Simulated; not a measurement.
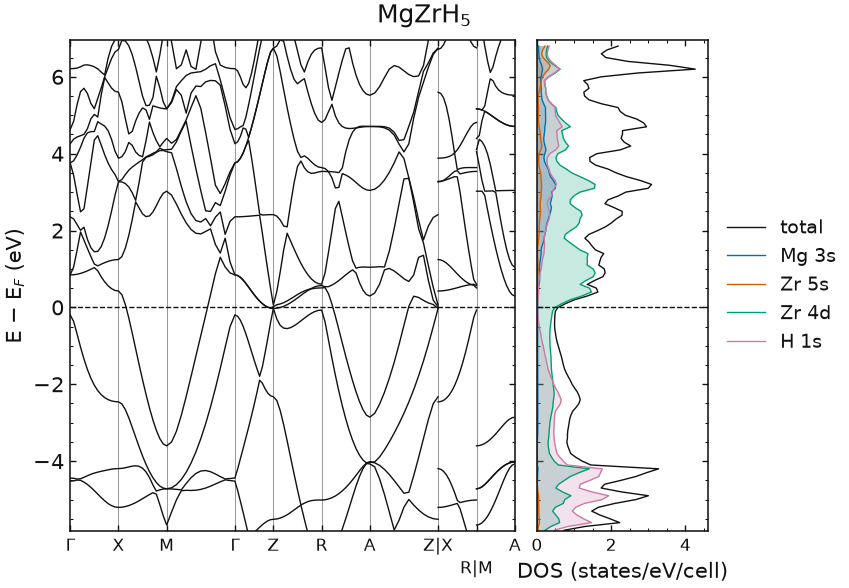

Band structure and density of states. Energies are counted from the Fermi level. The partial curves are projected on Löwdin-orthogonalised atomic shells.

What lattice type does the k path imply?

A primitive tetragonal lattice: the path Γ–X–M–Γ–Z–R–A–Z|X–R|M–A runs through the special points of its Brillouin zone.

This input was run:

```
crystal:
  lattice:
    - [3.5138800343, 0.0, 0.0]
    - [0.0, 3.5138800343, 0.0]
    - [0.0, 0.0, 4.4075079777]
  atoms:
    - { symbol: Mg, position: [0.5, 0.5, 0.0] }
    - { symbol: Zr, position: [0.0, 0.0, 0.5] }
    - { symbol: H, position: [0.0, 0.5, 0.2646807793] }
    - { symbol: H, position: [0.0, 0.5, 0.7353192207] }
    - { symbol: H, position: [0.5, 0.0, 0.2646807793] }
    - { symbol: H, position: [0.5, 0.0, 0.7353192207] }
    - { symbol: H, position: [0.0, 0.0, 0.0] }
basis:
  ecutwfc: 420
kpoints:
  mp_grid: { grid: [10, 10, 8] }
  band_path:
    path:
      - [[0.0, 0.0, 0.0], [0.0, 0.5, 0.0], [0.5, 0.5, 0.0], [0.0, 0.0, 0.0], [0.0, 0.0, 0.5], [0.0, 0.5, 0.5], [0.5, 0.5, 0.5], [0.0, 0.0, 0.5]]
      - [[0.0, 0.5, 0.0], [0.0, 0.5, 0.5]]
      - [[0.5, 0.5, 0.0], [0.5, 0.5, 0.5]]
    npoints: 14
hamiltonian:
  xc: lda
scf:
  occupations: { method: gaussian, width: 0.1 }
  n_extra_bands: 17
output:
  forces: true
  stress: true
  eigenvalues: true
  populations: true
  dos: { projected: true, de: 0.02, nscf_kmesh: { grid: [12, 12, 10] } }
  bader: true
  write_density: true
  write_potential: true
  elf: true
  volumetric_format: npy
```

Command:
```bash
dft run input.yaml --threads 1 --pin off --max-ram 2048MiB --backend cpu --events-out ev --progress --plain --runs-dir out
```

Is there a gap at the Fermi level?

A metal: bands cross the Fermi level along this path.

What carries the states at the Fermi level?

By projected weight, the states within 0.3 eV of the Fermi level are Zr 4d almost alone.

The structure is an invented one, so it need not be a known or stable phase. The cell is at −5 GPa in this functional.

Cost: the LDA single point behind this (7 atoms in its input) took 84 s of wall time on one thread of Arm Neoverse N1, with a peak memory of 0.48 GiB. The host was shared with other jobs. The program was a development build.
